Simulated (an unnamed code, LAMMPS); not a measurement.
**What do other settings change for glassy 62GeO2-38BaO (mol %) (76 atoms)?**

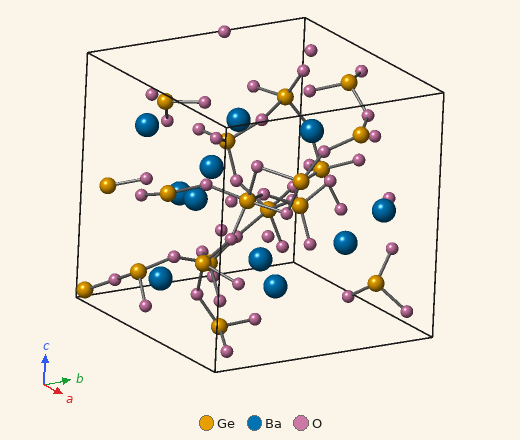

The cell (germanium orange, barium blue, oxygen pink). Bonds to atoms that aren't drawn are left out. Some periodic images of atoms are drawn too.

Density of this cell: 4.75 g/cm³. The cell holds 76 atoms: 18 Ge, 11 Ba and 47 O. Its edges and angles: a = 10.766 Å, b = 10.766 Å, c = 10.766 Å, α = 90.0°, β = 90.0°, γ = 90.0°. 76 atoms (18 Ge, 11 Ba, 47 O) placed at random at 4.59 g/cm³, melted at 4000 K for 10 ps at fixed volume with the Morse and Coulomb pair potential with partial charges (Pedone, Malavasi, Menziani, Cormack and Segre, J. Phys. Chem. B 110, 11780 (2006)). Quenched from 4000 K to 300 K at 20 K/ps and fixed volume, held 10 ps at zero pressure, then minimised at fixed cell.

Geometry: as in the input.

Reference run: Kohn-Sham DFT, PBE, PAW (set soft_2), plane waves (unnamed code), cutoff 420 eV, Γ point, gaussian smearing of 0.025 eV.

| Quantity | Value |
| --- | --- |
| r.m.s. force component | 1.056 eV/Å |
| pressure | 6.503 GPa |
| gap (highest filled to lowest empty level) | 2.249 eV |
| SCF cycles | 9 |
| time | 9.2 s on 4 threads of Intel Xeon 6975P-C (Granite Rapids), shared host |

Q: Estimate how much each variant changes the results, and its time and memory.
- k-mesh 2×2×2
- functional revPBE
- r2SCAN+rVV10 (500 eV)
- cutoff 200 eV
- functional HSE06
- functional r2SCAN (500 eV)

Each row is set against the plane-wave reference (Kohn-Sham DFT, PBE, PAW (set soft_2), plane waves; r.m.s. force component 1.06 eV/Å). Energies are set beside the reference only for runs with its functional, potentials and electron count. The program adds a Pulay correction for the finite basis to its stress, so pressure follows the cutoff otherwise than in a code without one. Times are for 4 threads of Intel Xeon 6975P-C (Granite Rapids), shared host. The reference's time includes grids, which some other runs skip.

```csv
run,"Δ force, r.m.s. (meV/Å)",share of r.m.s. force (%),Δ energy (meV/atom),Δ pressure (GPa),Δ gap (eV),cycles,time,host memory (GiB)
reference,-,-,-,-,-,9,9.2 s,1.7
k-mesh 2×2×2,7.79,0.738,-2.55,0.0097,-0.0048,9,75 s,6.3
functional revPBE,47.4,4.49,-,2.28,0.101,10,9.2 s,1.7
r2SCAN+rVV10 (500 eV),196,18.5,-,-5.31,0.525,10,79 s,4.5
cutoff 200 eV,290,27.5,5929,1.00,-0.526,11,4.2 s,0.86
functional HSE06,242,22.9,-,-4.52,1.73,20,2.9 min,4.2
functional r2SCAN (500 eV),207,19.6,-,-4.40,0.578,10,22 s,3.5
```

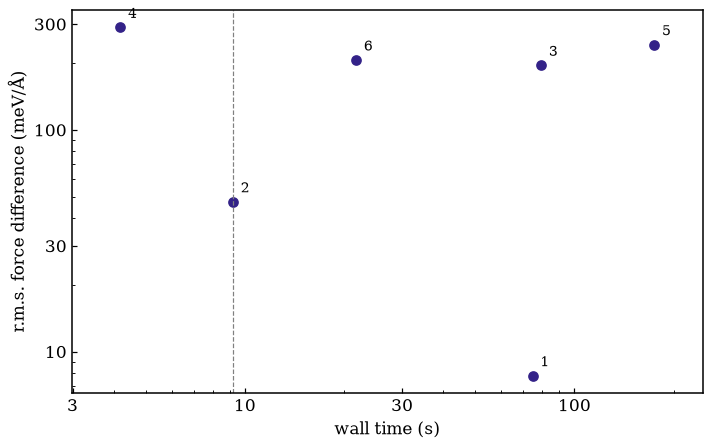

Force difference from the reference against wall time; the dashed line marks the reference's time. Points: 1 k-mesh 2×2×2; 2 functional revPBE; 3 r2SCAN+rVV10 (500 eV); 4 cutoff 200 eV; 5 functional HSE06; 6 functional r2SCAN (500 eV).

Among the changes of functional, dispersion, potentials or spin set against this reference, functional HSE06 moves the forces most, by 242 meV/Å r.m.s. (23 %). Among numerical settings the force difference runs from 7.8 meV/Å (k-mesh 2×2×2) to 290 meV/Å (cutoff 200 eV). The gap changes by +1.73 eV with HSE06. 

[Logs are printed without paths, hosts, clocks, repeated set-up lines and the standing remarks that a program may print on its own settings, such as how far it seeks lower states.]

[Hosts, paths, dates, database ids (printed as entryN), source tags and the programs' standing remarks are cut or masked in the printed files.]
